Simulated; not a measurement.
# The band structure of MoTe₂, by element

A single layer of MoTe₂ with a hexagonal cell, 3.6 Å from its lowest to its highest nuclei; a = 3.555 Å in the plane. Computed with PBE and spin–orbit coupling (a plane-wave cutoff of 420 eV and 12 × 12 × 1 k-points). The size of the dots shows how much of each state lies on each element, as shares of the weight projected on atoms.

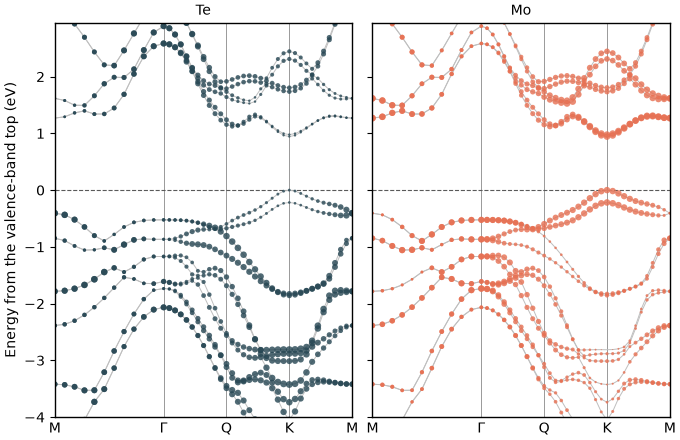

At the valence-band top, at K, 84 % of the weight lies on Mo and 16 % on Te. At the conduction-band bottom, at K, 90 % of the weight lies on Mo and 10 % on Te. Both band edges lie at K on this path. The smallest gap on the path, 0.94 eV, is a vertical one to within 0.01 eV. Gaps from PBE tend to fall short of measured ones, often by a third or more.

The run (SCF, fields at the nuclei and bands, PBE, spin-orbit, Te2Mo, 3 atoms, k-mesh 12×12×1, cutoff 420 eV) took 55 s on 4 threads of Arm Neoverse V2, shared host.
